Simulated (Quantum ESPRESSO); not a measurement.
System: ZnS, space group F-43m.

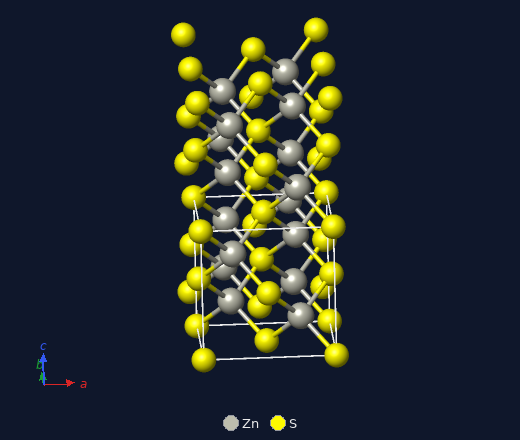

The structure (zinc light grey, sulfur yellow). Bonds to atoms that aren't drawn are left out. 1×2×2 conventional cells are drawn. Some periodic images of atoms are drawn too.

The structure is cubic, space group F-43m (No. 216). The conventional cell has a = 5.298 Å, b = 5.298 Å, c = 5.298 Å, α = 90.00°, β = 90.00°, γ = 90.00°. Nearest to Zn lie 4 S at 2.29 Å. Nearest to S lie 4 Zn at 2.29 Å. Farther neighbours and most contacts between anions are not listed.

```cif
data_structure
_symmetry_space_group_name_H-M 'P 1'
_symmetry_Int_Tables_number 1
_cell_length_a 3.7459
_cell_length_b 3.7459
_cell_length_c 3.7459
_cell_angle_alpha 60.000
_cell_angle_beta 60.000
_cell_angle_gamma 60.000
_cell_volume 37.17
loop_
_atom_site_label
_atom_site_type_symbol
_atom_site_fract_x
_atom_site_fract_y
_atom_site_fract_z
_atom_site_occupancy
Zn1 Zn 0.25000 0.25000 0.25000 1
S2 S 0.00000 0.00000 0.00000 1
```

Method: DFT LDA, scalar-relativistic, plane waves, PseudoDojo norm-conserving pseudopotentials (Quantum ESPRESSO 7.5). Run with cutoff 84 Ry, 12×12×12 k-mesh, fixed occupations, response threshold 1.00e-18, field response on, q point (0, 0, 0).

The database entry behind the starting cell differs from later determinations by our own check (about 0.1 % short), so it need not match the best structure at ambient conditions.

Question: Give the Born charge (rows field, columns displacement), before the sum rule at this level of theory.

Neutrality makes the Born charges add up to zero. The most electronegative element, S, alone carries negative charge. Mean Born charge (rows field, columns displacement), before the sum rule: Zn1 1.91, S2 -1.91 e.

Born charge (rows field, columns displacement), before the sum rule (e), principal values of the symmetric part by kind of site:

```csv
atom,atoms with these values,low,middle,high,mean
Zn1,1,1.91,1.91,1.91,1.91
S2,1,-1.91,-1.91,-1.91,-1.91
```

In full for Zn1:

```
1.91 0.00 0.00
0.00 1.91 0.00
0.00 0.00 1.91
```

Measured cost of this study's runs, whether or not they are used above (LDA, ZnS, 2 atoms, k-mesh 12×12×12, cutoff 84 Ry), all on 8 MPI ranks of Arm Neoverse V2, shared host:

| program | run | wall time |
| --- | --- | --- |
| Quantum ESPRESSO's pw.x | SCF | 11 s |
| Quantum ESPRESSO's ph.x | phonons by linear response | 5.2 min |

Each time is that of one step. Some steps read the files of earlier runs, which need not all be listed here.

[Host names and launcher messages were left out of these logs when they were recorded.]

[Logs are printed without paths, hosts, clocks, repeated set-up lines and the standing remarks that a program may print on its own settings, such as how far it seeks lower states.]

[Hosts, paths, dates, database ids (printed as entryN), source tags and the programs' standing remarks are cut or masked in the printed files.]
